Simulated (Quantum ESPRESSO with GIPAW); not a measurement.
# ¹²⁵Te powder pattern of TeO₂ at rest

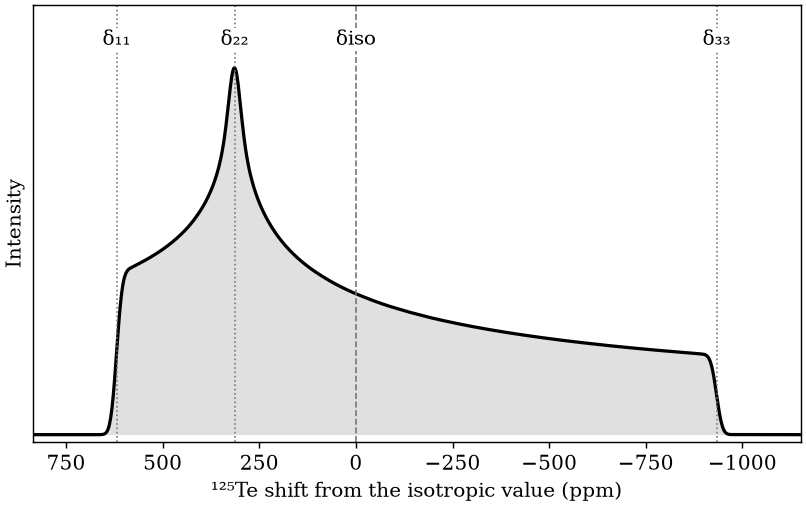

TeO₂, orthorhombic, space group P2₁2₁2₁ (No. 19). Shieldings were computed by the GIPAW method with PBEsol in Quantum ESPRESSO, after atoms and cell had been relaxed. The plot shows what the Te site would give in a powder that doesn't spin, from the shielding tensor alone; couplings to other nuclei are left out, and 28 ppm of broadening is added. No reference line is used, so all values count from the isotropic shift.

Each Te atom has four O at 1.89 to 2.27 Å. The pattern's two ends give δ₁₁ = 619.4 ppm and δ₃₃ = −933.3 ppm, its peak δ₂₂ = 313.9 ppm. The span is 1552.7 ppm. Fast spinning at the magic angle would gather all this into one line at zero, the mean of the three. Spin–orbit coupling, which Te would call for, is left out.

Measured cost of this study's runs, whether or not they are used above (PBEsol, TeO2, 12 atoms, k-mesh 7×6×4, cutoff 55 Ry), all on 4 MPI ranks of Arm Neoverse V1, shared host:

| program | run | wall time |
| --- | --- | --- |
| Quantum ESPRESSO's pw.x | SCF | 4.3 min |
| Quantum ESPRESSO's gipaw.x | NMR shieldings | 39 min |

Each time is that of one step. Some steps read the files of earlier runs, which need not all be listed here.

[This study's Quantum ESPRESSO runs used a patched development version (8.0dev).]
